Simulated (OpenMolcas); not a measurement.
## Multiconfigurational calculation, with input and output: Cu³⁺

System: Cu³⁺, among 4 point charges of −1.5 e at 1.85 Å, tetrahedron (Td), whose field is part of the energies.
Method: state-averaged CASSCF, active space 8 electrons in the shell 3d, basis ANO-RCC-VDZP, DKH2 scalar Hamiltonian, spin-orbit coupling by RASSI with atomic mean-field integrals (OpenMolcas).

Input:
```
&GATEWAY
Coord
1

Cu 0.0 0.0 0.0
Basis=ANO-RCC-VDZP
Group=NoSym
NoMove
AngMom=0.0 0.0 0.0
AMFI
XField
4 Angstrom 0
1.068098 1.068098 1.068098 -1.500000
1.068098 -1.068098 -1.068098 -1.500000
-1.068098 1.068098 -1.068098 -1.500000
-1.068098 -1.068098 1.068098 -1.500000
&SEWARD
&RASSCF
FileOrb=start.orb
Symmetry=1
Spin=3
nActEl=8 0 0
Inactive=9
Ras2=5
CIRoot=10 10 1
SDav=10
CIMx=300
Iter=120 100
PrWF=0.3
OrbListing=Nothing
MaxOrb=0
>>> COPY $Project.JobIph JOB001
&RASSCF
FileOrb=start.orb
Symmetry=1
Spin=1
nActEl=8 0 0
Inactive=9
Ras2=5
CIRoot=15 15 1
SDav=15
CIMx=300
Iter=120 100
PrWF=0.3
OrbListing=Nothing
MaxOrb=0
>>> COPY $Project.JobIph JOB002
&RASSI
NrOfJobIphs=2 10 15
1 2 3 4 5 6 7 8 9 10
1 2 3 4 5 6 7 8 9 10 11 12 13 14 15
IphNames
JOB001
JOB002
EJob
SpinOrbit
DIPRint=1.0
SOCoupling=1000.0
Subsets=2
Property=9
'ANGMOM' 1 'ANGMOM' 2 'ANGMOM' 3 'MLTPL  1' 1 'MLTPL  1' 2 'MLTPL  1' 3
'AMFI' 1 'AMFI' 2 'AMFI' 3
SOProperty=3
'ANGMOM' 1 'ANGMOM' 2 'ANGMOM' 3
```

The file start.orb holds starting orbitals from an earlier step. A driver script formed the levels outside the program, from RASSI's spin-orbit matrix and the active-space energies, averaged over the components of each term or state.

Command:
```bash
OMP_NUM_THREADS=1 MOLCAS_MEM=1689 MOLCAS_PROJECT=a pymolcas a.inp > a.log  # once for each step of the input, in one work folder
```

The program's output (extracts):
```
--- SEWARD ---
Basis set label: CU.ANO-RCC...5S4P2D1F.

      Electronic valence basis set:
      ------------------
      Associated Effective Charge  29.000000 au
      Associated Actual Charge     29.000000 au
      Nuclear Model: Point charge

      Shell  nPrim  nBasis  Cartesian Spherical Contaminant
         s      21       5        X
         p      15       4        X
         d      10       2                 X
         f       6       1                 X
                  Relativistic Douglas-Kroll-Hess integrals:
                    - DKH order of Hamiltonian: 2
                    - DKH order of Properties : 0
                  Atomic mean-field integrals
--- RASSCF ---
Wave function specifications:
      -----------------------------

      Number of closed shell electrons          18
      Number of electrons in active shells       8
      Max number of holes in RAS1 space          0
      Max nr of electrons in RAS3 space          0
      Number of inactive orbitals                9
      Number of active orbitals                  5
      Number of secondary orbitals              20
      Spin quantum number                      1.0
      State symmetry                             1
Orbital specifications:
      -----------------------

      Symmetry species                           1
                                                 a
      Frozen orbitals                            0
      Inactive orbitals                          9
      Active orbitals                            5
      RAS1 orbitals                              0
      RAS2 orbitals                              5
      RAS3 orbitals                              0
      Secondary orbitals                        20
      Deleted orbitals                           0
      Number of basis functions                 34
      Number of CSFs                            10
      Number of root(s) required                10
      Iter CI   SX   CI       RASSCF       Energy    max ROT     max BLB   max BLB  Level Ln srch  Step   QN
          iter iter root      energy       change     param      element    value   shift minimum  type update
 Nr of preliminary CI iterations:   1
      Total energies have been shifted. Add                -1000.00 au
        1   1    6    0  -655.62063581    0.00E+00  -1.47E-01*  10  23 1  7.48E-01*  0.00   0.00    SX    NO
        2   1    7    0  -655.92624417   -3.06E-01*  8.08E-02    7  20 1  4.84E-01*  0.00   0.00    SX    NO
        3   1    7    0  -655.97170645   -4.55E-02* -6.60E-02    9  22 1 -2.89E-01*  0.00   0.00    SX    NO
        4   1    7    0  -655.99875858   -2.71E-02*  5.19E-02    7  20 1  2.35E-01*  0.00   0.00    SX    NO
        5   1    6    0  -656.00997612   -1.12E-02*  2.11E-02    9  22 1 -1.88E-01*  0.00   0.55    LS   YES
        6   1    6    0  -656.03509115   -2.51E-02* -2.69E-03   10  23 1  1.75E-02*  0.00   1.11    QN   YES
        7   1    5    0  -656.03534346   -2.52E-04* -7.41E-05    8  21 1  1.20E-03*  0.00   0.96    QN   YES
        8   1    4    0  -656.03534399   -5.26E-07* -6.89E-06    7  20 1  9.23E-05   0.00   1.05    QN   YES
        9   1    3    0  -656.03534399   -4.56E-09   1.38E-06   13  26 1  5.66E-06   0.00   1.10    QN   YES
      Convergence after  9 iterations
       10   1    3    0  -656.03534399   -6.23E-11   1.38E-06    9  22 1 -7.41E-07   0.00   1.10    QN   YES
      Natural orbitals and occupation numbers for root  1
      sym 1:   1.151961   1.848039   1.151961   1.848039   2.000000
      Natural orbitals and occupation numbers for root  2
      sym 1:   1.168930   1.168930   1.831070   1.831070   2.000000
      Natural orbitals and occupation numbers for root  3
      sym 1:   1.846747   1.153253   2.000000   1.153253   1.846747
::    RASSCF root number  1 Total energy:  -1656.06865309
::    RASSCF root number  2 Total energy:  -1656.06865309
::    RASSCF root number  3 Total energy:  -1656.06865309
::    RASSCF root number  4 Total energy:  -1656.06431834
::    RASSCF root number  5 Total energy:  -1656.06431834
::    RASSCF root number  6 Total energy:  -1656.06431834
::    RASSCF root number  7 Total energy:  -1656.05894044
::    RASSCF root number  8 Total energy:  -1655.96519506
::    RASSCF root number  9 Total energy:  -1655.96519506
::    RASSCF root number 10 Total energy:  -1655.96519506
--- RASSCF ---
Wave function specifications:
      -----------------------------

      Number of closed shell electrons          18
      Number of electrons in active shells       8
      Max number of holes in RAS1 space          0
      Max nr of electrons in RAS3 space          0
      Number of inactive orbitals                9
      Number of active orbitals                  5
      Number of secondary orbitals              20
      Spin quantum number                      0.0
      State symmetry                             1
Orbital specifications:
      -----------------------

      Symmetry species                           1
                                                 a
      Frozen orbitals                            0
      Inactive orbitals                          9
      Active orbitals                            5
      RAS1 orbitals                              0
      RAS2 orbitals                              5
      RAS3 orbitals                              0
      Secondary orbitals                        20
      Deleted orbitals                           0
      Number of basis functions                 34
      Number of CSFs                            15
      Number of root(s) required                15
      Iter CI   SX   CI       RASSCF       Energy    max ROT     max BLB   max BLB  Level Ln srch  Step   QN
          iter iter root      energy       change     param      element    value   shift minimum  type update
 Nr of preliminary CI iterations:   1
      Total energies have been shifted. Add                -1000.00 au
        1   1    5    0  -655.93873148    0.00E+00   3.31E-03   10  23 1 -1.28E-02*  0.00   0.00    SX    NO
        2   1    6    0  -655.93880933   -7.78E-05* -2.13E-03    9  20 1 -1.11E-02*  0.00   0.00    SX    NO
        3   1    6    0  -655.93882844   -1.91E-05*  1.91E-03    9  20 1  7.88E-03*  0.00   0.00    SX    NO
        4   1    6    0  -655.93884131   -1.29E-05* -1.62E-03    9  20 1 -6.94E-03*  0.00   0.00    SX    NO
        5   1    6    0  -655.93885075   -9.44E-06* -7.41E-04    9  20 1  5.88E-03*  0.00   0.54    LS   YES
        6   1    4    0  -655.93887559   -2.48E-05* -3.79E-06   10  23 1 -2.29E-05   0.00   1.00    QN   YES
        7   1    3    0  -655.93887559   -4.53E-10   2.46E-07    9  20 1 -2.42E-06   0.00   1.05    QN   YES
      Convergence after  7 iterations
        8   1    3    0  -655.93887559   -1.36E-12   2.46E-07    9  20 1 -3.07E-07   0.00   1.05    QN   YES
      Natural orbitals and occupation numbers for root  1
      sym 1:   1.411763   1.374950   1.707775   1.983780   1.521731
      Natural orbitals and occupation numbers for root  2
      sym 1:   1.934886   1.362540   1.432045   1.459785   1.810743
      Natural orbitals and occupation numbers for root  3
      sym 1:   1.760922   1.366984   1.491148   1.417740   1.963206
::    RASSCF root number  1 Total energy:  -1655.98384457
::    RASSCF root number  2 Total energy:  -1655.98384457
::    RASSCF root number  3 Total energy:  -1655.98384457
::    RASSCF root number  4 Total energy:  -1655.98144199
::    RASSCF root number  5 Total energy:  -1655.98144199
::    RASSCF root number  6 Total energy:  -1655.93763498
::    RASSCF root number  7 Total energy:  -1655.93763498
::    RASSCF root number  8 Total energy:  -1655.93763498
::    RASSCF root number  9 Total energy:  -1655.93520698
::    RASSCF root number 10 Total energy:  -1655.93520698
::    RASSCF root number 11 Total energy:  -1655.93504168
::    RASSCF root number 12 Total energy:  -1655.93504168
::    RASSCF root number 13 Total energy:  -1655.93504168
::    RASSCF root number 14 Total energy:  -1655.93414718
::    RASSCF root number 15 Total energy:  -1655.74612505
--- RASSI ---
SPIN-FREE ENERGIES:
  (Shifted by EMIN (a.u.) =      -1656.0686530860)

 SF State       Relative EMIN(au)   Rel lowest level(eV)    D:o, cm**(-1)      L_eff

     1             0.0000000000        0.0000000000              0.0000         3.0
     2             0.0000000000        0.0000000000              0.0000         3.0
     3             0.0000000000        0.0000000000              0.0000         3.0
     4             0.0043347443        0.1179544024            951.3664         3.0
     5             0.0043347443        0.1179544024            951.3664         3.0
     6             0.0043347443        0.1179544024            951.3664         3.0
     7             0.0097126470        0.2642945897           2131.6796         3.0
    11             0.0848085166        2.3077573029          18613.3179         2.0
    12             0.0848085166        2.3077573029          18613.3179         2.0
    13             0.0848085166        2.3077573029          18613.3179         2.0
    14             0.0872110995        2.3731349147          19140.6239         2.0
    15             0.0872110995        2.3731349147          19140.6239         2.0
    10             0.1034580279        2.8152363573          22706.4125         1.0
     8             0.1034580279        2.8152363573          22706.4125         1.0
     9             0.1034580279        2.8152363573          22706.4125         1.0
    16             0.1310181095        3.5651843827          28755.1513         4.0
    17             0.1310181095        3.5651843827          28755.1513         4.0
    18             0.1310181095        3.5651843827          28755.1513         4.0
    19             0.1334461107        3.6312536618          29288.0360         4.0
    20             0.1334461107        3.6312536618          29288.0360         4.0
    21             0.1336114094        3.6357516675          29324.3148         4.0
    22             0.1336114094        3.6357516675          29324.3148         4.0
    23             0.1336114094        3.6357516675          29324.3148         4.0
    24             0.1345059062        3.6600921669          29520.6342         4.0
    25             0.3225280367        8.7764349811          70786.7220         0.0
     Dipole printing threshold changed to   1.00000000E+00

++ Dipole transition strengths (spin-free states):
   -----------------------------------------------
     for osc. strength at least  1.00000000E+00

  ( Max oscillator strength is only    1.5399342344719946E-007 )
--
Eigenvalues of complex Hamiltonian:
   -----------------------------------
  (Shifted by EMIN (a.u.) =      -1656.0686530860)

 SO State       Relative EMIN(au)   Rel lowest level(eV)    D:o, cm**(-1)     J-value

     1            -0.0066083879        0.0000000000              0.0000         3.2
     2            -0.0054103066        0.0326014538            262.9485         3.6
     3            -0.0054103066        0.0326014538            262.9485         3.4
     4            -0.0054103066        0.0326014538            262.9485         2.3
     5            -0.0041338157        0.0673365404            543.1058         2.8
     6            -0.0041338157        0.0673365404            543.1058         3.5
     7            -0.0016552747        0.1347810757           1087.0827         2.9
     8            -0.0016552747        0.1347810757           1087.0827         3.2
     9            -0.0016552747        0.1347810757           1087.0827         3.1
    10             0.0051908409        0.3210733739           2589.6314         2.4
    11             0.0051908409        0.3210733739           2589.6314         2.4
    12             0.0051908409        0.3210733739           2589.6314         2.4
    13             0.0052904406        0.3237836195           2611.4910         2.8
    14             0.0052904406        0.3237836195           2611.4910         2.2
    15             0.0052904406        0.3237836195           2611.4910         2.1
    16             0.0064996217        0.3566871116           2876.8756         2.4
    17             0.0099331175        0.4501172928           3630.4408         1.8
    18             0.0099331175        0.4501172928           3630.4408         1.4
    19             0.0140594713        0.5624011010           4536.0708         1.9
    20             0.0140594713        0.5624011010           4536.0708         1.4
    21             0.0140594713        0.5624011010           4536.0708         1.9
    22             0.0833432669        2.4477092231          19742.1063         1.5
    23             0.0833432669        2.4477092231          19742.1063         1.5
    24             0.0833432669        2.4477092231          19742.1063         1.8
    25             0.0852843542        2.5005289002          20168.1257         2.0
    26             0.0852843542        2.5005289002          20168.1257         1.1
    27             0.1033958064        2.9933666197          24143.1300         1.8
    28             0.1033958064        2.9933666197          24143.1300         1.1
    29             0.1033958064        2.9933666197          24143.1300         1.8
    30             0.1037686409        3.0035119627          24224.9577         1.0
    31             0.1037686409        3.0035119627          24224.9577         2.0
    32             0.1056134362        3.0537113999          24629.8435         1.0
    33             0.1056134362        3.0537113999          24629.8435         0.7
    34             0.1056134362        3.0537113999          24629.8435         0.6
    35             0.1072516077        3.0982883183          24989.3806         0.0
    36             0.1311628119        3.7489453309          30237.2833         3.0
    37             0.1311628119        3.7489453309          30237.2833         3.0
    38             0.1311628119        3.7489453309          30237.2833         3.5
    39             0.1335976856        3.8152016203          30771.6763         2.9
    40             0.1335976856        3.8152016203          30771.6763         3.5
    41             0.1337457341        3.8192302250          30804.1692         1.6
Weights of the five most important spin-orbit-free states for each spin-orbit state.

 SO State  Total energy (au)           Spin-free states, spin, and weights
 -------------------------------------------------------------------------------------------------------
    1        -0.006608       1 1.0  0.3330    2 1.0  0.3330    3 1.0  0.3330   24 0.0  0.0009    9 1.0  0.0000
    2        -0.005410       3 1.0  0.3108    2 1.0  0.3021    1 1.0  0.1911    5 1.0  0.0912    4 1.0  0.0650
    3        -0.005410       3 1.0  0.3497    2 1.0  0.2331    1 1.0  0.2212    6 1.0  0.0953    5 1.0  0.0528
    4        -0.005410       1 1.0  0.3917    2 1.0  0.2688    3 1.0  0.1435    4 1.0  0.0830    6 1.0  0.0609
    5        -0.004134       3 1.0  0.3102    4 1.0  0.1860    5 1.0  0.1670    2 1.0  0.1448    6 1.0  0.1421
    6        -0.004134       1 1.0  0.2871    2 1.0  0.1910    6 1.0  0.1880    5 1.0  0.1631    4 1.0  0.1440
    7        -0.001655       5 1.0  0.2395    6 1.0  0.2353    3 1.0  0.1783    1 1.0  0.1751    7 1.0  0.1461
    8        -0.001655       4 1.0  0.2380    6 1.0  0.2322    2 1.0  0.1685    7 1.0  0.1461    3 1.0  0.1065
    9        -0.001655       4 1.0  0.2368    5 1.0  0.2307    2 1.0  0.1849    7 1.0  0.1461    1 1.0  0.1000
   10         0.005191       3 1.0  0.2848    7 1.0  0.2557    1 1.0  0.2174    2 1.0  0.0890    6 1.0  0.0733
   11         0.005191       3 1.0  0.2957    7 1.0  0.2557    2 1.0  0.2187    1 1.0  0.0767    4 1.0  0.0587
   12         0.005191       1 1.0  0.2971    2 1.0  0.2834    7 1.0  0.2557    4 1.0  0.0735    5 1.0  0.0571
```

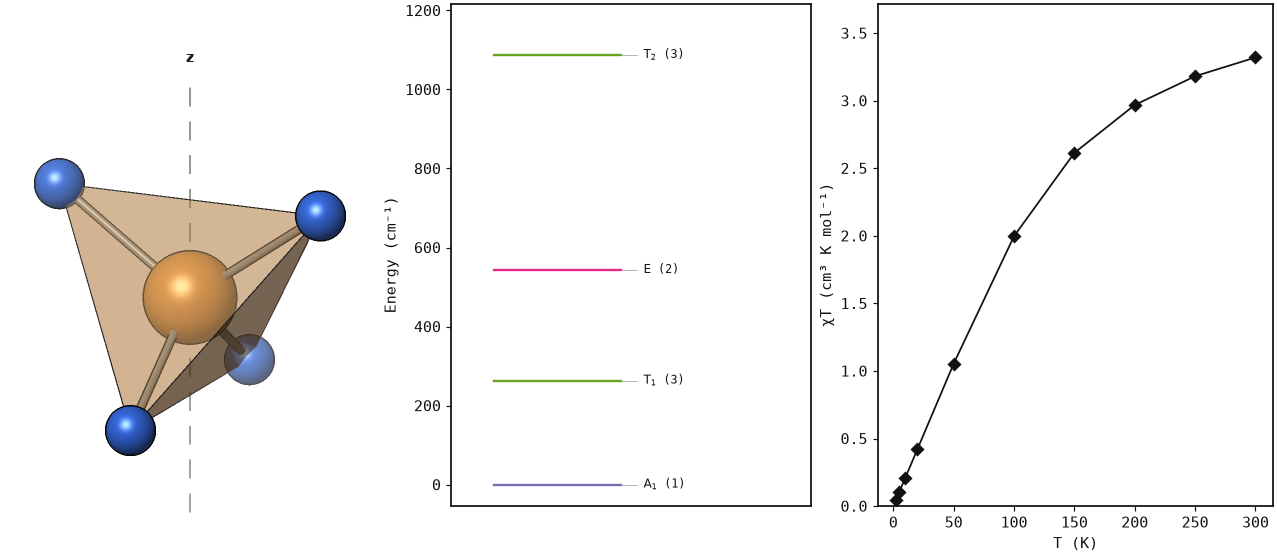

Fig. 1: Cu³⁺ (3d⁸) among 4 point charges of −1.5 e at 1.85 Å, arranged as: tetrahedron (Td), with its levels and susceptibility. Labels give the representation in O, Td, D4 or D3 as the site allows (double group for half-integer spin) where it could be assigned and, in brackets, the degeneracy; spin-free states, where drawn, share the zero of the spin-orbit levels. Powder susceptibility by Van Vleck's formula. The ground level is A₁, non-degenerate, 100 % from states of spin multiplicity 3. The next level lies at 263 cm⁻¹ (T₁). χT is 0.0422 cm³ K mol⁻¹ at 2 K and 3.32 at 300 K, an effective moment of 5.15 μB.

Summary:

```
                                 quantity                                                                 value
                                  outcome                                                             converged
      energy of the lowest spin-free term                                                   −1656.06865 hartree
    energy of the lowest spin-orbit level                                                   −1656.07526 hartree
largest spread among components of a term                                                              0.0 cm⁻¹
                                 hardware  1 thread of Arm Neoverse V1, 24 GiB of memory available, shared host
                                wall time                                                                 5.6 s
```

Notes:

Without dynamic correlation the splittings between terms come out too large, often by 20 to 50 %. Limits: point charges lack covalency, field too small at true ligand charges.
